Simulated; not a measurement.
# The hydrogen on a lattice site H_O in TiO2 (Pbcn) at charge 0, part 2 of 2

Wanted: the geometry of H_O at charge 0 in TiO2 (Pbcn), and the states that it brings. We take a cell of 96 host atoms with 1 O taken out and 1 H put in.

Plane-wave PAW DFT, r2SCAN; relaxation and single points of a defect supercell.

So far: Starting point; Geometry, r2SCAN.

## 3. Single point

Level of this step: plane-wave PAW DFT, r2SCAN; single point of a neutral defect supercell on the structure relaxed with r2SCAN; PAW set soft_1.

Defect states can disperse in a cell of this size, so the energy is taken again at a 2×2×2 shifted mesh, on the relaxed structure. This run also reports how far each state near the gap is spread, and the spin density at the nuclei.

The sampling is now a 2×2×2 shifted mesh.

q0_M1.point/input.yaml reads:

```yaml
crystal:
  checkpoint: "../q0_M1.relax.run"
  host: checkpoint
basis:
  ecutwfc: 500
  xc_grid: 2
hamiltonian:
  xc: r2scan
  pseudopotentials: { kind: paw, paw: { folder: soft_1 } }
kpoints:
  mp_grid: { grid: [2, 2, 2], shift: [0.5, 0.5, 0.5] }
magnetization:
  spin_polarized: true
  initial_magnetization: 1
  spin_locking: { lock_magnetization: hard }
scf:
  occupations: { method: fermi_dirac, width: 0.01 }
  max_iter: 80
output:
  forces: true
  eigenvalues: true
  charged_corrections:
    epsilon: [8.12, 6.56, 7.66]
    static_epsilon: [96.87, 32.6, 88.33]
    defect_position: [0.385565, 0.559081, 0.540417]
  eigenstates: { localisation: true }
  populations: true
  efg: {}
checkpoint:
  read: "../q0_M1.relax.run"
  write: "../q0_M1.point.run"
  compress: false
  write_wavefunctions: false
  write_every: 100000
```

Run with:

```bash
dft run input.yaml --threads 4 --pin off --max-ram 15073MiB --backend cpu --events-out ev --progress --plain --runs-dir out
```

Numbers of over 12 decimals in the logs are rounded to 6 here.

The log of the run:

```text
[...]
crystal.checkpoint: the structure is that of <dir>, a `relax` run, at its step 9: its result, under r2scan at a charge of 0 e; 96 atoms read, 0 with a starting moment; crystal.structure_sha256 for this input is
[...]
Crystal: 96 atoms, lattice volume = 981.528 Å³
Basis set: ecut = 500 eV, 24899 PW (Γ), exchange–correlation on 144×162×144 points (8 copies of the dense FFT grid, shifted against one another)
Bands: 478, of which v1, the nominal top of the filled ones, is band 382 counted from 1 (381 counted from 0)
Symmetry: 1 space group operations
[...]
k-points: 4 of 8 (time reversal used)
[...]
Stability of the state it starts from, as read at its close in the collinear treatment: not read, because the mixer in use, unlike msr1, does not test its closes by its own steps (another_mixer); its run was given moments
Starting moments: Σ|m| = 1 μB on 96 of 96 sites; this step starts from the density that it was given
[...]
SCF iter  13: F=-116127.008192 eV  HF=-116127.008192 eV  |F-HF|=6.82e-9  |Δ(HF+E_count)|=   1.36e-8  Δρ=9.99e-7 (↑9.99e-7 ↓8.49e-7)  dr2=2.07e-8  dr2_τ=4.90e-10  dr2_m=6.09e-10  M=1.000 μB ∫|m|=1.298 μB  ethr=6.73e-12  ⟨swp⟩=2.5  Hψ=8316  notcnv=0
SCF 1 converged in 13 iterations: F = -116127.008192 eV  dr2 = 2.07e-8
[...]
this state was not tested for a lower state beside it, because the mixer in use, unlike msr1, does not test its closes by its own steps (another_mixer; see scf.mixing.algorithm and scf.lower_state_search)
SCF converged after 13 iterations
Magnetization: 1.0000 μB (382.0000 up, 381.0000 down)
Absolute magnetization: 1.2963 μB (∫|ρ↑−ρ↓|, with the PAW one-centre terms)
[...]
Per-site moments (μB) at R_I (Å): [(0.014099, 0.769963), (0.012265, 0.766138), (0.00367094, 0.770489), [... 93 left out ...]
Free energy (F): -116127.008192 eV
[...]
Internal energy: -116127.007752 eV  (E = F + TS)
E sigma→0 (E₀):  -116127.007972 eV
Entropy (-TS):   -0.000440 eV (-0.005 meV/atom)
Fermi energy:    11.568867 (↑ 11.568955, ↓ 10.040345) eV
[...]
--- Forces (eV/Å), atoms counted from 1 ---
  atom   1  Ti    -0.02440909     0.01293033    -0.01811163
  atom   2  Ti     0.01929541     0.02175041     0.01578828
  [... 4 atoms left out ...]
  atom   7  O      0.02653627     0.01843569     0.00542051
  [... 9 atoms left out ...]
  atom  17  O     -0.00117182     0.00466107     0.01108692
  [... 1 atom left out ...]
  atom  19  O     -0.00120223    -0.00529753    -0.00765280
  [... 19 atoms left out ...]
  atom  39  Ti     0.01758190    -0.00160831    -0.00109925
  [... 1 atom left out ...]
  atom  41  O     -0.00738600     0.00668015     0.00701883
  [... 5 atoms left out ...]
  atom  47  H      0.00754744    -0.01269939    -0.00651989
  [... 6 atoms left out ...]
  atom  54  O     -0.01936705     0.01283418     0.05273143
  [... 7 atoms left out ...]
  atom  62  Ti     0.00776889    -0.01650696    -0.01434746
  [... 13 atoms left out ...]
  atom  76  Ti    -0.03645304     0.06603473    -0.00526354
  [... 17 atoms left out ...]
  atom  94  O     -0.00499214    -0.01699103    -0.01988344
  [... 2 atoms left out ...]
  max |Σ_I F_I| component: 1.50e-3 eV/Å
--- PAW observables at the nuclei: V_zz in 10²¹ V/m², potentials from the cell's mean, atoms counted from 1 ---
  [... 12 lines on atoms farther from the defect left out ...]
  atom   7  O  V_zz =    -3.183329   η = 0.3118   by run symmetry: allowed
            electrostatic potential = -625.008043 V   contact ρ = 2156.082284 e/Å³   contact ρ_s (e/Å³): all electrons -0.009818, valence -0.015521
  [... 18 lines on atoms farther from the defect left out ...]
  atom  17  O  V_zz =    -2.956350   η = 0.7037   by run symmetry: allowed
[...]
atom  19  O  V_zz =    -2.824906   η = 0.5807   by run symmetry: allowed
[...]
atom  39  Ti V_zz =    +5.534155   η = 0.4533   by run symmetry: allowed
[...]
atom  41  O  V_zz =    -2.323473   η = 0.7234   by run symmetry: allowed
[...]
atom  47  H  V_zz =    -0.478338   η = 0.9753   by run symmetry: allowed
[...]
atom  54  O  V_zz =    -3.385945   η = 0.6648   by run symmetry: allowed
[...]
atom  62  Ti V_zz =    +4.779431   η = 0.1192   by run symmetry: allowed
[...]
atom  76  Ti V_zz =    +3.114631   η = 0.3933   by run symmetry: allowed
[...]
atom  94  O  V_zz =    -2.948281   η = 0.5442   by run symmetry: allowed
[...]
--- Band table (eV; the first three rows and the last of 8) ---
[...]
[... further k-points left out ...]
--- Löwdin populations: 96 sites ---
  site symbol       q [e]    m [muB]
     0     Ti     10.5172     0.0215
     1     Ti     10.5086     0.0192
  [... 4 atoms left out ...]
     6      O      6.7152    -0.0038
  [... 9 atoms left out ...]
    16      O      6.7164    -0.0025
  [... 1 atom left out ...]
    18      O      6.7116    -0.0028
  [... 19 atoms left out ...]
    38     Ti     10.5750     0.2348
  [... 1 atom left out ...]
    40      O      6.7102    -0.0052
  [... 5 atoms left out ...]
    46      H      1.3877    -0.0086
  [... 6 atoms left out ...]
    53      O      6.7162    -0.0021
  [... 7 atoms left out ...]
    61     Ti     10.5540     0.0441
  [... 13 atoms left out ...]
    75     Ti     10.5900     0.2752
  [... 17 atoms left out ...]
    93      O      6.7199    -0.0019
  [... 2 atoms left out ...]
  spilling = 0.003214 (of n_electrons = 763.000000)
```

Run time: 11 min. Hardware: 4 threads of Arm Neoverse V2, shared host; peak memory 11 GiB; 45 min of CPU time.

In the SCF lines HF is the Harris–Foulkes energy and dr2 the Hartree energy of the density residual, in eV; the loop may stop once dr2 is under the threshold and the program's other checks hold. Hψ counts applications of the Hamiltonian.

Under r2SCAN at a 2×2×2 shifted mesh the largest force component on this structure is 0.07 eV/Å.

From eigenstates.tsv, first k-point; energies on the run's zero. The participation number counts the atoms that a state is spread over, of 96; bands count from 0.

| spin | band | energy (eV) | occupation | participation | largest share on | share |
| --- | --- | --- | --- | --- | --- | --- |
| down | 375 | 8.257 | 1.00 | 49.7 | O9 | 0.04 |
| down | 376 | 8.275 | 1.00 | 48.3 | O33 | 0.06 |
| down | 377 | 8.288 | 1.00 | 50.8 | O6 | 0.05 |
| down | 378 | 8.298 | 1.00 | 41.8 | O30 | 0.06 |
| down | 379 | 8.363 | 1.00 | 28.8 | H47 | 0.12 |
| down | 380 | 8.385 | 1.00 | 59.2 | H47 | 0.04 |
| down | 381 | 11.669 | 0.00 | 31.4 | Ti63 | 0.07 |
| down | 382 | 11.686 | 0.00 | 30.5 | Ti16 | 0.06 |
| down | 383 | 11.710 | 0.00 | 31.5 | Ti26 | 0.07 |
| down | 384 | 11.725 | 0.00 | 33.0 | Ti37 | 0.08 |
| down | 385 | 11.747 | 0.00 | 36.0 | Ti3 | 0.07 |
| up | 376 | 8.277 | 1.00 | 47.2 | O33 | 0.05 |
| up | 377 | 8.290 | 1.00 | 51.7 | O6 | 0.04 |
| up | 378 | 8.302 | 1.00 | 42.7 | O30 | 0.06 |
| up | 379 | 8.360 | 1.00 | 28.8 | H47 | 0.11 |
| up | 380 | 8.388 | 1.00 | 61.9 | O32 | 0.03 |
| up | 381 | 11.497 | 1.00 | 13.0 | Ti76 | 0.19 |
| up | 382 | 11.643 | 0.00 | 30.2 | Ti39 | 0.09 |
| up | 383 | 11.662 | 0.00 | 36.5 | Ti52 | 0.05 |
| up | 384 | 11.675 | 0.00 | 36.9 | Ti87 | 0.05 |
| up | 385 | 11.689 | 0.00 | 41.4 | Ti13 | 0.04 |
| up | 386 | 11.721 | 0.00 | 36.0 | Ti87 | 0.07 |

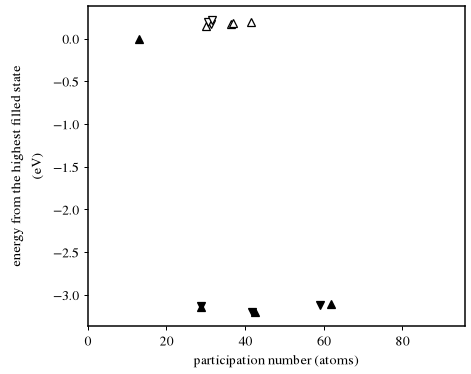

States next to the filling edge at the first k-point: energy against spread. Filled marks are occupied, open marks empty; triangles up and down are the spins.

Under r2SCAN at the first k-point of a 2×2×2 shifted mesh, the highest filled state is spin up, spread over 13 of 96 atoms, and the lowest empty one, 0.15 eV above it, is spin up, spread over 30 of 96 atoms.

Valence electrons by atom (Löwdin), nearest atoms first, with the excess over far atoms of the same element, which can also hold differences between inequivalent host sites (the log counts sites from 0):

| atom | distance from the centre (Å) | electrons | excess |
| --- | --- | --- | --- |
| H47 | 0.03 | 1.388 | - |
| Ti76 | 2.01 | 10.590 | 0.082 |
| Ti39 | 2.05 | 10.575 | 0.067 |
| Ti62 | 2.16 | 10.554 | 0.046 |
| O54 | 2.56 | 6.716 | 0.007 |
| O94 | 2.61 | 6.720 | 0.011 |
| O17 | 2.73 | 6.716 | 0.007 |
| O19 | 2.74 | 6.712 | 0.003 |

The largest moments in the atoms' spheres: Ti76 0.18, Ti39 0.15, Ti75 0.04, Ti38 0.04, Ti27 0.03, Ti62 0.03 μB.

Contact couplings A = (2/3) μ0 ge μB gN μN ρs / (2S h), for each element's most abundant magnetic isotope:

| atom | isotope | distance from the centre (Å) | contact spin density (e/Å³) | A (MHz) |
| --- | --- | --- | --- | --- |
| H47 | 1H | 0.03 | -0.0295 | -19.5 |
| Ti76 | 47Ti | 2.01 | -0.278 | 10.4 |
| Ti39 | 47Ti | 2.05 | -0.173 | 6.5 |
| O84 | 17O | 2.80 | -0.0268 | 2.4 |
| Ti38 | 47Ti | 5.35 | -0.0520 | 1.9 |
| O33 | 17O | 2.85 | -0.0212 | 1.9 |
| Ti62 | 47Ti | 2.16 | -0.0486 | 1.8 |
| O45 | 17O | 2.85 | -0.0182 | 1.6 |
| O36 | 17O | 2.80 | -0.0177 | 1.6 |
| O68 | 17O | 3.96 | 0.0171 | -1.5 |

From the caveats of place-levels on the r2SCAN run of this state at a 2×2×2 shifted mesh, each cut to its opening words:

- charge 0 (1 μB): flagged: stability check not made

## 4. Summary of results

| Quantity | Value |
| --- | --- |
| charge | 0 |
| total moment | 1.00 μB, locked in the input |
| energy gained in the first finished relaxation of this state as set up | 1.97 eV, from the randomly displaced start |
| largest displacement from the ideal sites | 0.18 Å |
| neighbours of H47 | Ti 2.00, Ti 2.04, Ti 2.17, O 2.57, O 2.61, O 2.72, O 2.75, O 2.76, O 2.77, O 2.78 Å |
| move of H47 off its site | 0.03 Å |
| highest filled state at the first k-point | spin up, spread over 13 of 96 atoms |
| lowest empty state at the first k-point | 0.15 eV above it, spin up, spread over 30 of 96 atoms |
| largest moment in an atom's sphere | 0.18 μB on Ti76 |
| largest contact hyperfine coupling | -19.5 MHz (1H, H47) |

In words: At charge 0 the cell relaxes by 1.97 eV from its start (a figure that depends in part on that start) in its first finished relaxation; after the last one (r2SCAN) atoms stand up to 0.18 Å from the ideal sites; at the first k-point the highest filled state is spread over 13 of 96 atoms and the lowest empty one lies 0.15 eV above it. place-levels (r2SCAN) holds charge 0 at 1 μB, and puts (+1/0) at 3.05 eV (no change of the lowest state) and (0/−1) at 3.02 eV (no change of the lowest state) above the valence top, with a gap of 3.05 eV. The energy fell by 1.973 eV from the randomly displaced start; against the sites as typed, Ti39 ends farthest off, by 0.18 Å, once the mean shift is taken out. Keep in mind: r2SCAN makes the gap too small and tends to spread out bound carriers.

[Logs are printed without paths, hosts, clocks, repeated set-up lines and the standing remarks that a program may print on its own settings, such as how far it seeks lower states.]

[Hosts, paths, dates, database ids (printed as entryN), source tags and the programs' standing remarks are cut or masked in the printed files.]

[A defect's name tells the site on which it was built; relaxed atoms can leave that site.]

[For some hosts the program warned that the k-mesh of the response run may be too coarse for force constants and the static dielectric constant; such warnings are not shown here.]
